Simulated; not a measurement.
# Bands by layer and vacuum level of bilayer ZrBrN, part 2 of 4

Aim: the bands that angle-resolved photoemission would see on bilayer ZrBrN, and the vacuum level.

DFT, LDA, plane-wave PAW, default files, scalar-relativistic.

So far, gap on the k-mesh (eV): step 2 (the crystal that the slab is cut from) 1.52.

### 3. Relaxation

System of this step: ZrBrN. The cell holds 12 atoms: 4 Br, 4 Zr and 4 N. Cell: a = 3.581 Å, b = 4.116 Å, c = 29.792 Å, α = 90.0°, β = 90.0°, γ = 90.0°. It derives from ZrBrN. How the cell was made: sheets cut from a layered crystal; 2 sheets. Regions: L1, 1 atom (1 Br); L2, 1 atom (1 Zr); L3, 1 atom (1 N); mid, 2 atoms (2 Br); rest, 7 atoms (3 N, 3 Zr and 1 Br). Vacuum lies along c.

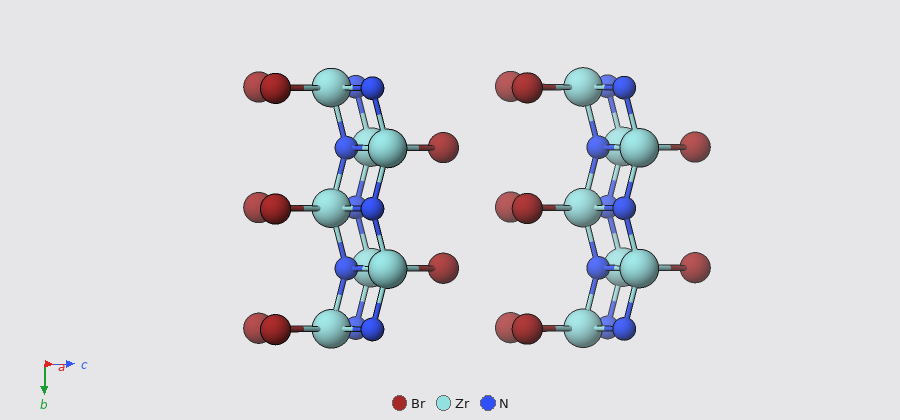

The cell of this step (bromine red, zirconium light teal, nitrogen blue). 1×2×1 cells are drawn. Some periodic images of atoms are drawn too.

Levels and vacuum steps follow bond lengths, so the atoms are relaxed first. A dispersion term is on, which sets the spacing of the sheets. Its parameters are those fitted for PBE, a rough choice beside LDA, which binds strongly by itself.

File input.yaml:

```yaml
crystal:
  lattice:
    - [3.581, 0.0, 0.0]
    - [0.0, 4.116, 0.0]
    - [0.0, 0.0, 29.7917]
  atoms:
    - { symbol: Br, position: [0.5, 0.5, 0.74825203] }
    - { symbol: Zr, position: [0.0, 0.5, 0.673776421] }
    - { symbol: "N", position: [0.0, 0.0, 0.656252748] }
    - { symbol: "N", position: [0.5, 0.5, 0.635808463] }
    - { symbol: Zr, position: [0.5, 0.0, 0.618284791] }
    - { symbol: Br, position: [0.0, 0.0, 0.543809182] }
    - { symbol: Br, position: [0.5, 0.5, 0.456190818] }
    - { symbol: Zr, position: [0.0, 0.5, 0.381715209] }
    - { symbol: "N", position: [0.0, 0.0, 0.364191537] }
    - { symbol: "N", position: [0.5, 0.5, 0.343747252] }
    - { symbol: Zr, position: [0.5, 0.0, 0.326223579] }
    - { symbol: Br, position: [0.0, 0.0, 0.25174797] }
kpoints:
  mp_grid: { grid: [6, 6, 1] }
scf:
  occupations: { method: fermi_dirac, width: 0.02 }
  n_extra_bands: 11
hamiltonian:
  xc: lda
  pseudopotentials: { kind: paw }
  dispersion: d3bj
output:
  forces: true
  write_potential: true
  volumetric_format: []
relax:
  f_tol: 0.03
  max_steps: 45
  cell: { fix: [c, alpha, beta] }
```

Run with:

```bash
$ dft run input.yaml --threads 4 --pin off --max-ram 12288MiB --backend cpu --events-out ev --progress --plain --runs-dir out
```

Numbers of over 12 decimals in the logs are rounded to 6 here.

Output:

```text
Warning: the engine holds no damping parameters fitted to this dispersion correction and functional, so the run takes those fitted to pbe (hamiltonian.dispersion, under Limitations)
[...]
Crystal: 12 atoms, lattice volume = 439.112 Å³
Basis set: ecut = 420 eV, 8477 PW (Γ)
Bands: 59, of which v1, the nominal top of the filled ones, is band 48 counted from 1 (47 counted from 0)
Symmetry: 8 space group operations
[...]
k-points: 16 of 36
[...]
SCF iter   1: F=—  HF=-28603.746592 eV  |F-HF|=—  |Δ(HF+E_count)|=         —  Δρ=6.38e-3  dr2=2.01e-1  ethr=1.77e-3  ⟨swp⟩=9.1  Hψ=4457  notcnv=0  defer=4
[...]
SCF iter   9: F=-28603.707028 eV  HF=-28603.707028 eV  |F-HF|=5.79e-9  |Δ(HF+E_count)|=   3.99e-8  Δρ=1.20e-6  dr2=1.53e-8  ethr=1.04e-10  ⟨swp⟩=10.6  Hψ=7135  notcnv=0
SCF 1 converged in 9 iterations: F = -28603.707028 eV  dr2 = 1.53e-8
[...]
relax step   1: F+E_penalty+E_count = -28603.70702774 eV  Δ(F+E_penalty+E_count) = +0.000e0 eV  max|allowed force component| = 1.595e0 eV/Å  Δτ_max = 0.0000 Å  P = -2.844 GPa  Ω = 439.112 Å³  fix = [c, alpha, beta]  reactions: c -4.398 GPa  (9 SCF iters, dr2 threshold 1.00e-7 eV, accepted)
Crystal: 12 atoms, lattice volume = 424.306 Å³
Basis set: ecut = 420 eV, 8249 PW (Γ)
[...]
iter 1 solved again at ethr=1.67e-3 eV; its pass at ethr=3.10e-3 eV (dr2=1.60e0 eV) is discarded
[...]
SCF iter   9: F=-28604.106159 eV  HF=-28604.106160 eV  |F-HF|=3.75e-8  |Δ(HF+E_count)|=   1.46e-7  Δρ=5.51e-6  dr2=1.66e-7  ethr=1.25e-9  ⟨swp⟩=11.9  Hψ=7961  notcnv=0
SCF 2 converged in 9 iterations: F = -28604.106159 eV  dr2 = 1.66e-7
[...]
relax step   2: F+E_penalty+E_count = -28604.10615948 eV  Δ(F+E_penalty+E_count) = -3.991e-1 eV  max|allowed force component| = 1.527e0 eV/Å  Δτ_max = 0.1901 Å  P = +0.283 GPa  Ω = 424.306 Å³  energy of the carried Pulay correction = +1.115e-2 eV  fix = [c, alpha, beta]  reactions: c +1.342 GPa  (9 SCF iters, dr2 threshold 1.20e-6 eV, accepted)
Crystal: 12 atoms, lattice volume = 424.941 Å³
[...]
SCF iter   9: F=-28604.347465 eV  HF=-28604.347465 eV  |F-HF|=1.80e-9  |Δ(HF+E_count)|=   2.40e-7  Δρ=4.38e-6  dr2=1.11e-7  ethr=1.25e-9  ⟨swp⟩=12.0  Hψ=8064  notcnv=0
SCF 3 converged in 9 iterations: F = -28604.347465 eV  dr2 = 1.11e-7
relax step   3: F+E_penalty+E_count = -28604.34746531 eV  Δ(F+E_penalty+E_count) = -2.413e-1 eV  max|allowed force component| = 2.039e-1 eV/Å  Δτ_max = 0.1939 Å  P = -0.425 GPa  Ω = 424.941 Å³  energy of the carried Pulay correction = +1.066e-2 eV  fix = [c, alpha, beta]  reactions: c -0.944 GPa  (9 SCF iters, dr2 threshold 1.20e-6 eV, accepted)
[...]
relax step   4: F+E_penalty+E_count = -28604.36810962 eV  Δ(F+E_penalty+E_count) = -2.064e-2 eV  max|allowed force component| = 1.970e-1 eV/Å  Δτ_max = 0.1948 Å  P = +0.021 GPa  Ω = 425.083 Å³  energy of the carried Pulay correction = +1.055e-2 eV  fix = [c, alpha, beta]  reactions: c -0.115 GPa  (9 SCF iters, dr2 threshold 1.20e-6 eV, accepted)
[...]
relax step   5: F+E_penalty+E_count = -28604.37012578 eV  Δ(F+E_penalty+E_count) = -2.016e-3 eV  max|allowed force component| = 1.500e-1 eV/Å  Δτ_max = 0.0398 Å  P = -0.170 GPa  Ω = 427.402 Å³  energy of the carried Pulay correction = +8.787e-3 eV  fix = [c, alpha, beta]  reactions: c -0.024 GPa  (6 SCF iters, dr2 threshold 1.20e-6 eV, accepted)
[...]
relax step   6: F+E_penalty+E_count = -28604.37442491 eV  Δ(F+E_penalty+E_count) = -4.299e-3 eV  max|allowed force component| = 4.526e-3 eV/Å  Δτ_max = 0.0196 Å  P = +0.012 GPa  Ω = 425.914 Å³  energy of the carried Pulay correction = +9.920e-3 eV  fix = [c, alpha, beta]  reactions: c +0.033 GPa  (6 SCF iters, dr2 threshold 1.20e-6 eV, accepted)
[...]
SCF iter   7: F=-28604.366133 eV  HF=-28604.366133 eV  |F-HF|=5.09e-11  |Δ(HF+E_count)|=  6.91e-11  Δρ=5.94e-8  dr2=2.65e-11  ethr=1.00e-12  ⟨swp⟩=8.6  Hψ=5578  notcnv=0
SCF 7 converged in 7 iterations: F = -28604.366133 eV  dr2 = 2.65e-11
relax step   7: F+E_penalty+E_count = -28604.36613265 eV  Δ(F+E_penalty+E_count) = +8.292e-3 eV  max|allowed force component| = 5.240e-3 eV/Å  Δτ_max = 0.0000 Å  P = -0.012 GPa  Ω = 425.914 Å³  fix = [c, alpha, beta]  reactions: c +0.022 GPa  stress off target by 2.90e-2 GPa on what of the cell is left free  SCF on the basis re-selected at this cell (its energy is not comparable with the rows above)  (7 SCF iters)
basis re-selected at this cell: Δ(F+E_penalty+E_count) = +8.292e-3 eV, ΔP = -0.024 GPa vs the last step (what re-selecting the basis moved, of the pressure what is left beyond the Pulay correction that the steps carried, after the strain that the cell walked since its last selection, with what the two solves' SCF thresholds leave and, on support functions, any second-order correction that the steps lacked; it is no measure of the basis error at this ecutwfc). The dense FFT grid was sized anew with the basis: this SCF ran on 24×27×200 points, the steps before it on 24×30×200, so part of this shift can come from that change (see relax.cell in the input reference). [rest of the remark cut]
WARN: The output density's exchange-correlation potential varies sharply where the density is thin. Do not read a vacuum level from v_tot or v_xc, or from such a field of the output density. On a cell that repeats whose density bears no net charge and no dipole along the vacuum's axis use v_es (v_loc + v_h of the components); under efield.dipole_correction with no amplitude use v_es + v_field, which holds any externa [...]
SCF converged after 7 iterations
Free energy (F): -28604.366133 eV
[...]
Internal energy: -28604.366133 eV  (E = F + TS)
E sigma→0 (E₀):  -28604.366133 eV
Fermi energy:    2.040052 eV
[...]
--- Forces (eV/Å), atoms counted from 1 ---
  atom   1  Br     0.00000000     0.00000000    -0.00068856
  atom   2  Zr     0.00000000     0.00000000     0.00524038
  atom   3  N      0.00000000     0.00000000     0.00247192
  atom   4  N     -0.00000000     0.00000000     0.00248362
  atom   5  Zr     0.00000000     0.00000000    -0.00164596
  atom   6  Br     0.00000000     0.00000000     0.00151170
  atom   7  Br     0.00000000     0.00000000    -0.00151170
  atom   8  Zr     0.00000000     0.00000000     0.00164596
  atom   9  N      0.00000000     0.00000000    -0.00248362
  atom  10  N      0.00000000     0.00000000    -0.00247192
  atom  11  Zr     0.00000000     0.00000000    -0.00524038
  atom  12  Br     0.00000000     0.00000000     0.00068856
  max |Σ_I F_I| component: 4.34e-19 eV/Å
--- Stress (GPa, compression-positive) ---
       -0.029050       0.000000       0.000000
        0.000000      -0.028430       0.000000
        0.000000       0.000000       0.021569
  P = ⅓ Tr σ = -0.0120 GPa (-0.120 kbar)
--- Band table (eV; the first three rows and the last of 16) ---
  k-point 0: bands = [... 44 lower, 0.5441, 0.7268, 1.1064, 1.1670, 2.9259, 2.9261, 4.3266, 4.3655, ... 7 higher]
  k-point 1: bands = [... 44 lower, 0.3275, 0.4831, 0.8205, 0.8388, 3.6132, 3.6266, 4.2335, 4.2847, ... 7 higher]
  k-point 2: bands = [... 44 lower, 0.1390, 0.1735, 0.1836, 0.2424, 4.1414, 4.1487, 4.2141, 4.3131, ... 7 higher]
  k-point 15: bands = [... 44 lower, -0.4715, -0.4715, -0.4655, -0.4655, 4.2346, 4.2346, 4.2529, 4.2529, ... 7 higher]
--- Relaxed structure (6 steps of the walk, 6 accepted, 1 SCFs on fresh bases) ---
  F+E_penalty+E_count = -28604.36613265 eV   max|allowed force component| = 5.240e-3 eV/Å   (the final SCF, on the basis selected at the relaxed cell)
  cell:  # Å, volume = 425.9140 Å³
    - [3.541015, 0.0, 0.0]
    - [0.0, 4.037373, 0.0]
    - [0.0, 0.0, 29.7917]
  atoms:
    - { symbol: Br, position: [0.5, 0.5, 0.734427] }
    - { symbol: Zr, position: [0, 0.5, 0.665641] }
    - { symbol: N, position: [0, 0, 0.645633] }
    - { symbol: N, position: [0.5, 0.5, 0.626716] }
    - { symbol: Zr, position: [0.5, 0, 0.606736] }
    - { symbol: Br, position: [0, 0, 0.538213] }
    - { symbol: Br, position: [0.5, 0.5, 0.461787] }
    - { symbol: Zr, position: [0, 0.5, 0.393264] }
    - { symbol: N, position: [0, 0, 0.373284] }
    - { symbol: N, position: [0.5, 0.5, 0.354367] }
    - { symbol: Zr, position: [0.5, 0, 0.334359] }
    - { symbol: Br, position: [0, 0, 0.265573] }
```

Elapsed: 35 s, on 4 threads of Intel Xeon Platinum 8488C (Sapphire Rapids), shared host; peak memory 1.2 GiB; 2.2 min of CPU time.

Relaxation path:

| step | energy less that of the first step (eV) | largest force component (eV/Å) | pressure (GPa) | volume (Å³) |
| --- | --- | --- | --- | --- |
| 1 | 0.0000 | 1.5954 | -2.84 | 439.11 |
| 2 | -0.3991 | 1.5271 | 0.28 | 424.31 |
| 3 | -0.6404 | 0.2039 | -0.42 | 424.94 |
| 4 | -0.6611 | 0.1970 | 0.02 | 425.08 |
| 5 | -0.6631 | 0.1500 | -0.17 | 427.40 |
| 6 | -0.6674 | 0.0045 | 0.01 | 425.91 |
| 7* | -0.6591 | 0.0052 | -0.01 | 425.91 |

Relaxation steps marked * repeat the geometry before them on a plane-wave basis chosen anew for their cell, so energy and pressure can jump there.

Forces are held to the 8 operations that the run works with; a distortion that breaks them can't arise in this run.

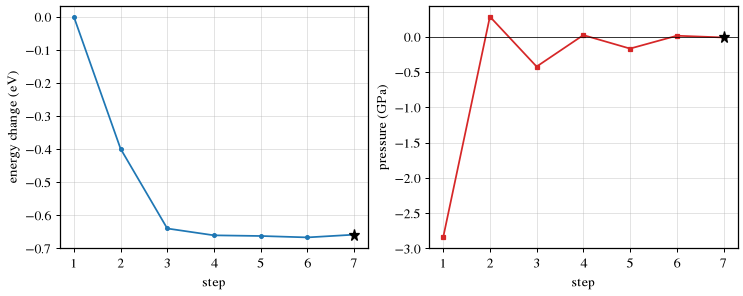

Energy and pressure along the relaxation. Stars mark steps on a basis chosen anew.

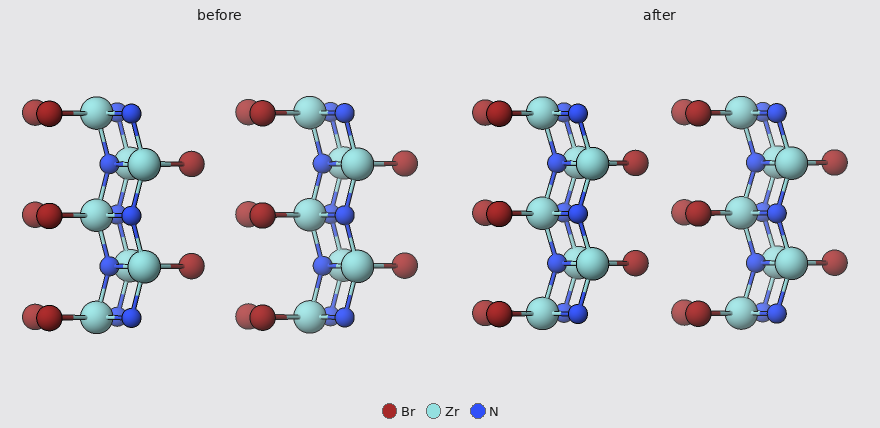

Before and after, at one scale.

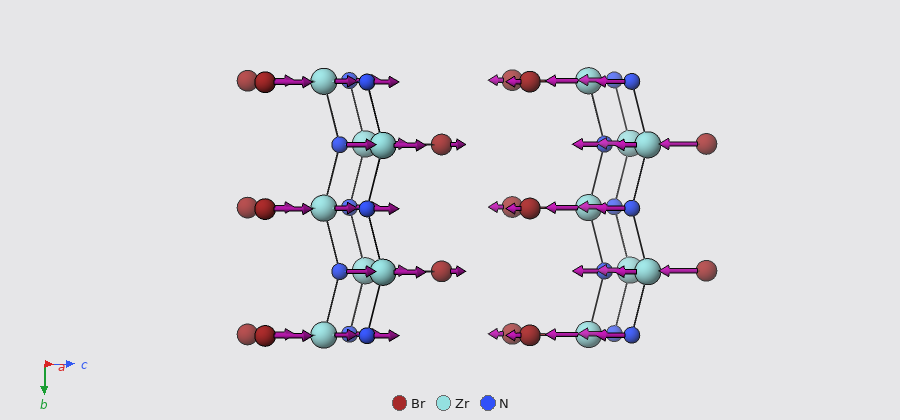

Displacements in the relaxation, exaggerated, measured against the changing cell; the longest in the cell stands for 0.41 Å. 1×2×1 cells are drawn. Some periodic images of atoms are drawn too.

| cell as run | before | after | change |
| --- | --- | --- | --- |
| a (Å) | 3.581 | 3.541 | -1.1 % |
| b (Å) | 4.116 | 4.037 | -1.9 % |

The atoms that moved most (Å, along periodic axes as changes of fractional coordinates times the final cell, across vacuum about the mean position):

| atom | dx | dy | dz | length |
| --- | --- | --- | --- | --- |
| Br1 | 0.000 | 0.000 | -0.412 | 0.412 |
| Br12 | 0.000 | 0.000 | 0.412 | 0.412 |
| Zr8 | 0.000 | 0.000 | 0.344 | 0.344 |
| Zr5 | 0.000 | 0.000 | -0.344 | 0.344 |
| N10 | 0.000 | 0.000 | 0.316 | 0.316 |
| N3 | 0.000 | 0.000 | -0.316 | 0.316 |
| N9 | 0.000 | 0.000 | 0.271 | 0.271 |
| N4 | 0.000 | 0.000 | -0.271 | 0.271 |

A gap read on the k-mesh alone can miss the band edges.

This step gave:

```yaml
free_energy: -28604.3661 eV
fermi_energy: 2.040 eV
pressure: -0.01197 GPa
gap_on_the_k_mesh: 1.759 eV
ionisation_potential_upper_face: 6.479 eV
upper_vacuum_level_less_the_lowest_empty_level_kohn_sham_affinity: 4.72 eV
ionisation_potential_lower_face: 6.479 eV
```

The relaxation ends with a largest force component of 0.0052 eV/Å.

### 4. Bands by layer

This is the main run. States are solved along the surface zone's path and weighed by where they lie along the normal, since photoemission sees the top layers.

File input.yaml:

```yaml
crystal:
  lattice:
    - [3.5410149202, 0.0, 0.0]
    - [0.0, 4.0373725428, 0.0]
    - [0.0, 0.0, 29.7917]
  atoms:
    - { symbol: Br, position: [0.5, 0.5, 0.7344270539] }
    - { symbol: Zr, position: [0.0, 0.5, 0.6656412905] }
    - { symbol: "N", position: [0.0, 0.0, 0.6456330937] }
    - { symbol: "N", position: [0.5, 0.5, 0.6267161728] }
    - { symbol: Zr, position: [0.5, 0.0, 0.6067361851] }
    - { symbol: Br, position: [0.0, 0.0, 0.5382130222] }
    - { symbol: Br, position: [0.5, 0.5, 0.4617869778] }
    - { symbol: Zr, position: [0.0, 0.5, 0.3932638149] }
    - { symbol: "N", position: [0.0, 0.0, 0.3732838272] }
    - { symbol: "N", position: [0.5, 0.5, 0.3543669063] }
    - { symbol: Zr, position: [0.5, 0.0, 0.3343587095] }
    - { symbol: Br, position: [0.0, 0.0, 0.2655729461] }
kpoints:
  mp_grid: { grid: [8, 6, 1] }
scf:
  occupations: { method: fermi_dirac, width: 0.02 }
  n_extra_bands: 14
hamiltonian:
  xc: lda
  pseudopotentials: { kind: paw }
output:
  forces: true
  write_potential: true
  volumetric_format: []
  efg: { contact_densities: true }
  dos:
    projected: true
    de: 0.05
    e_range: [-30, 12]
    method: { smearing: { sigma: 0.12, scheme: gaussian } }
  eigenstates:
    kpoints:
      - [0.5, 0.0, 0.0]
      - [0.45, 0.0, 0.0]
      - [0.4, 0.0, 0.0]
      - [0.35, 0.0, 0.0]
      - [0.3, 0.0, 0.0]
      - [0.25, 0.0, 0.0]
      # [... 28 more points ...]
      - [0.5, 0.125, 0.0]
      - [0.5, 0.0625, 0.0]
    e_range: [-8.0, 6.0]
    unfold:
      supercell_matrix: [[1, 0, 0], [0, 1, 0], [0, 0, 1]]
      layers:
        axis: 3
        edges: [0.131307, 0.344362, 0.42121, 0.57879, 0.655637, 0.868692]
```

Output:

```text
[...]
Crystal: 12 atoms, lattice volume = 425.914 Å³
Basis set: ecut = 420 eV, 8257 PW (Γ)
Bands: 62, of which v1, the nominal top of the filled ones, is band 48 counted from 1 (47 counted from 0)
Symmetry: 8 space group operations
[...]
k-points: 20 of 48
[...]
SCF iter   1: F=—  HF=-28601.182755 eV  |F-HF|=—  |Δ(HF+E_count)|=         —  Δρ=6.49e-3  dr2=1.97e-1  ethr=1.77e-3  ⟨swp⟩=9.8  Hψ=6266  notcnv=0  defer=13
[...]
SCF iter   8: F=-28601.142794 eV  HF=-28601.142794 eV  |F-HF|=4.95e-9  |Δ(HF+E_count)|=   3.59e-7  Δρ=3.98e-6  dr2=8.46e-8  ethr=1.04e-10  ⟨swp⟩=20.6  Hψ=12178  notcnv=0
SCF 1 converged in 8 iterations: F = -28601.142794 eV  dr2 = 8.46e-8
[...]
NSCF: frozen V_eff on 36 k-points
[...]
SCF converged after 8 iterations
Free energy (F): -28601.142794 eV
[...]
Internal energy: -28601.142794 eV  (E = F + TS)
E sigma→0 (E₀):  -28601.142794 eV
Fermi energy:    2.040007 eV
[...]
--- Forces (eV/Å), atoms counted from 1 ---
  atom   1  Br     0.00000000     0.00000000     0.12587559
  atom   2  Zr     0.00000000     0.00000000     0.07147407
  atom   3  N      0.00000000     0.00000000     0.00516103
  atom   4  N     -0.00000000     0.00000000     0.01298064
  atom   5  Zr     0.00000000     0.00000000     0.01744440
  atom   6  Br     0.00000000     0.00000000    -0.02089816
  atom   7  Br     0.00000000     0.00000000     0.02089816
  atom   8  Zr     0.00000000     0.00000000    -0.01744440
  atom   9  N     -0.00000000     0.00000000    -0.01298064
  atom  10  N      0.00000000     0.00000000    -0.00516103
  atom  11  Zr     0.00000000     0.00000000    -0.07147407
  atom  12  Br     0.00000000     0.00000000    -0.12587559
  max |Σ_I F_I| component: 5.55e-17 eV/Å
[...]
atom   1  Br V_zz =    -8.716076   η = 0.4289   by run symmetry: allowed
            electrostatic potential = -4903.461833 V   contact ρ = 291864.760370 e/Å³
  atom   2  Zr V_zz =    +9.060805   η = 0.4195   by run symmetry: allowed
            electrostatic potential = -5915.969864 V   contact ρ = 488380.710538 e/Å³
  atom   3  N  V_zz =    +0.714310   η = 0.2729   by run symmetry: allowed
            electrostatic potential = -509.488780 V   contact ρ = 1391.896179 e/Å³
  atom   4  N  V_zz =    +0.721133   η = 0.3219   by run symmetry: allowed
            electrostatic potential = -509.486819 V   contact ρ = 1391.893824 e/Å³
  atom   5  Zr V_zz =    +9.039021   η = 0.4083   by run symmetry: allowed
            electrostatic potential = -5915.986383 V   contact ρ = 488380.716651 e/Å³
  atom   6  Br V_zz =    -8.290362   η = 0.4952   by run symmetry: allowed
            electrostatic potential = -4903.415510 V   contact ρ = 291866.063661 e/Å³
  atom   7  Br V_zz =    -8.290362   η = 0.4952   by run symmetry: allowed
            electrostatic potential = -4903.415510 V   contact ρ = 291866.063661 e/Å³
  atom   8  Zr V_zz =    +9.039021   η = 0.4083   by run symmetry: allowed
            electrostatic potential = -5915.986383 V   contact ρ = 488380.716651 e/Å³
  atom   9  N  V_zz =    +0.721133   η = 0.3219   by run symmetry: allowed
            electrostatic potential = -509.486819 V   contact ρ = 1391.893824 e/Å³
  atom  10  N  V_zz =    +0.714310   η = 0.2729   by run symmetry: allowed
            electrostatic potential = -509.488780 V   contact ρ = 1391.896179 e/Å³
  atom  11  Zr V_zz =    +9.060805   η = 0.4195   by run symmetry: allowed
            electrostatic potential = -5915.969864 V   contact ρ = 488380.710538 e/Å³
  atom  12  Br V_zz =    -8.716076   η = 0.4289   by run symmetry: allowed
            electrostatic potential = -4903.461833 V   contact ρ = 291864.760370 e/Å³
--- Band table (eV; the first three rows and the last of 20) ---
  k-point 0: bands = [... 44 lower, 0.5433, 0.7261, 1.1059, 1.1666, 2.9262, 2.9265, 4.3268, 4.3658, ... 10 higher]
  k-point 1: bands = [... 44 lower, 0.3267, 0.4824, 0.8201, 0.8384, 3.6135, 3.6269, 4.2338, 4.2850, ... 10 higher]
  k-point 2: bands = [... 44 lower, 0.1380, 0.1730, 0.1826, 0.2415, 4.1416, 4.1490, 4.2143, 4.3132, ... 10 higher]
  k-point 19: bands = [... 44 lower, -0.4721, -0.4721, -0.4657, -0.4657, 4.2347, 4.2347, 4.2531, 4.2531, ... 10 higher]
```

Elapsed: 18 s, on 4 threads; peak memory 1.3 GiB; 68 s of CPU time.

This step gave:

- free energy: -28601.1428 eV
- gap on the k-mesh: 1.760 eV
- upper vacuum level less the lowest empty level (Kohn–Sham affinity): 4.720 eV

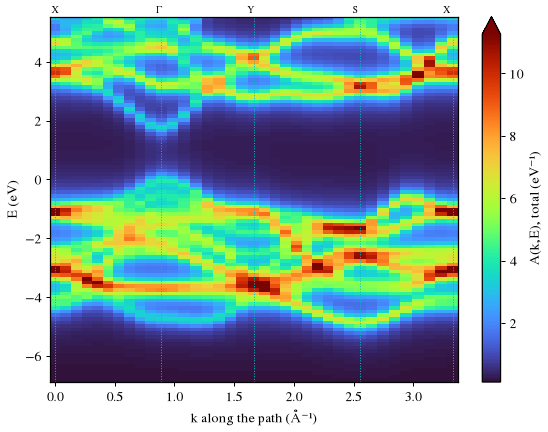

A(k,E), total over k along the path and E. Zero: valence-band maximum.

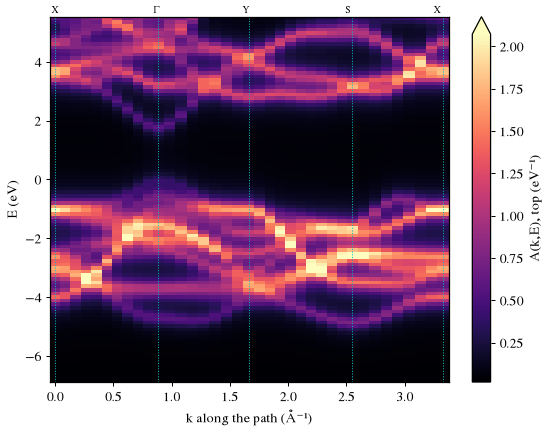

A(k,E), top over k along the path and E. Zero: valence-band maximum.

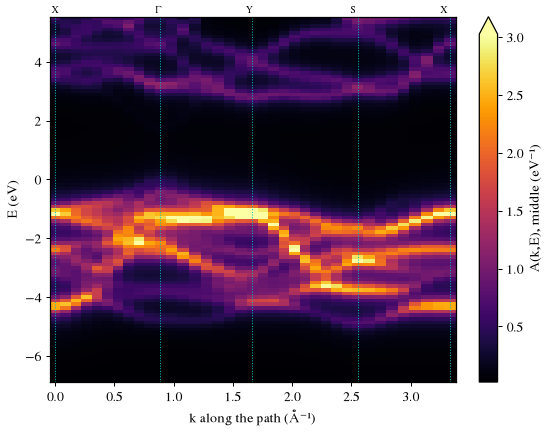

A(k,E), middle over k along the path and E. Zero: valence-band maximum.

(Continued in part 3 of 4.)

[Logs are printed without paths, hosts, clocks, repeated set-up lines and the standing remarks that a program may print on its own settings, such as how far it seeks lower states.]

[Hosts, paths, dates, database ids (printed as entryN), source tags and the programs' standing remarks are cut or masked in the printed files.]

[Maps of the electrostatic potential energy from the program leave out the sawtooth potential of an applied field or a dipole correction, so their vacuum need not be flat; work functions include it.]
